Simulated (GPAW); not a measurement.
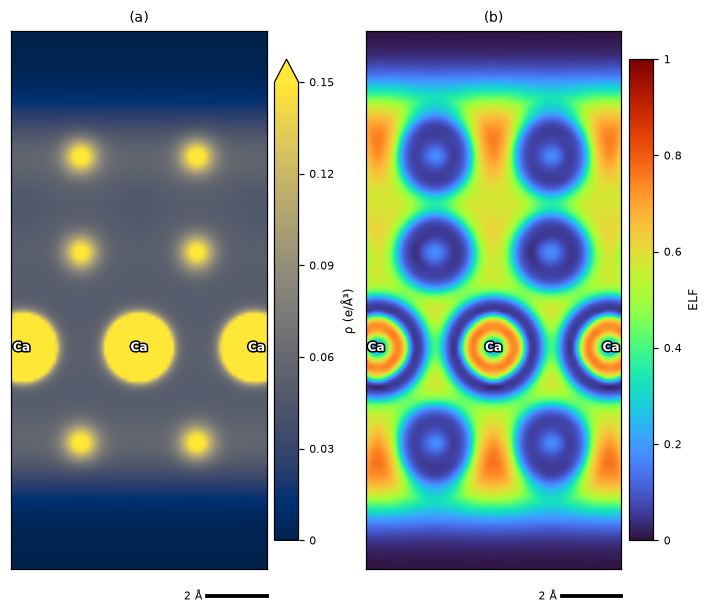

Figure. Ca (slab). (a) valence pseudo-density; (b) electron localisation function on the (100) plane of the calculation cell, a cut from vacuum to vacuum.

These are results of GPAW Kohn-Sham DFT of a periodic cell, PBE, GPAW PAW data sets (gpaw-data 1.2.1) (GPAW), not measurements.

Input

```
import numpy as np
from ase import Atoms
from ase.dft.bandgap import bandgap
from ase.io import write
from ase.units import Bohr
from gpaw import GPAW, PW
from gpaw.elf import elf_from_dft_calculation

atoms = Atoms(['Ca', 'Ca', 'Ca', 'Ca'],
              cell=[[3.951595536, 0, 0],
                    [-1.975797768, 3.4221821196, 0],
                    [0.0, 0.0, 24.679392733]],
              scaled_positions=[[0.6666666667, 0.3333333333, 0.3038972669],
                                [0.3333333333, 0.6666666667, 0.4346324223],
                                [0.0, 0.0, 0.5653675777],
                                [0.6666666667, 0.3333333333, 0.6961027331]],
              pbc=True)
atoms.pbc = (True, True, False)

calc = GPAW(mode=PW(450),
            xc='PBE',
            kpts={'size': (8, 8, 1), 'gamma': True},
            occupations={'name': 'fermi-dirac', 'width': 0.05},
            nbands=33,
            convergence={'density': 1e-05, 'energy': 1e-05},
            maxiter=150,
            poissonsolver={'dipolelayer': 'xy'},
            txt='gpaw.txt')
atoms.calc = calc
energy = atoms.get_potential_energy()
forces = atoms.get_forces()
calc.write('gs.gpw')
write('result.traj', atoms)
print(f'Energy: {energy:.6f} eV')
print('Forces (eV/A):')
print(forces.round(4))
print('Fermi level:', round(calc.get_fermi_level(), 4), 'eV')
print(f'Gap: {bandgap(calc)[0]:.4f} eV, direct: {bandgap(calc, direct=True)[0]:.4f} eV')

v = calc.get_electrostatic_potential().mean(axis=(0, 1))
z = np.arange(len(v)) * atoms.cell[2, 2] / len(v)
ef = calc.get_fermi_level()
np.savetxt('planar.dat', np.c_[z, v], fmt='%.4f')
below, above = np.interp([1.5, atoms.cell[2, 2] - 1.5], z, v) - ef
print(f'Work functions: bottom {below:.4f} eV, top {above:.4f} eV')
print('Dipole moment:', *calc.get_dipole_moment().round(5), 'e A')

# fields on the real-space grid
write('density.cube', atoms, data=calc.get_pseudo_density() * Bohr**3)
write('potential.cube', atoms, data=calc.get_electrostatic_potential())
write('elf.cube', atoms, data=elf_from_dft_calculation(calc).data)
```

Run with:

```sh
OMP_NUM_THREADS=1 python run.py
```

> What do the fields say about this system?

The plane passes through Ca nuclei. Ca–Ca (3.95 Å): ρ is about 0.05 e/Å³ halfway; the ELF is about 0.40 at the midpoint: no localised pair shows between them. The density dies away to nearly zero in the vacuum. The features right at Ca lie inside the PAW spheres, where the map follows smoothed inner orbitals and isn't to be read closely.

The PBE single point behind this (4 atoms in its input) took 66 s (wall time) on one thread of Arm Neoverse V2. The host was shared with other jobs, which can slow a run.
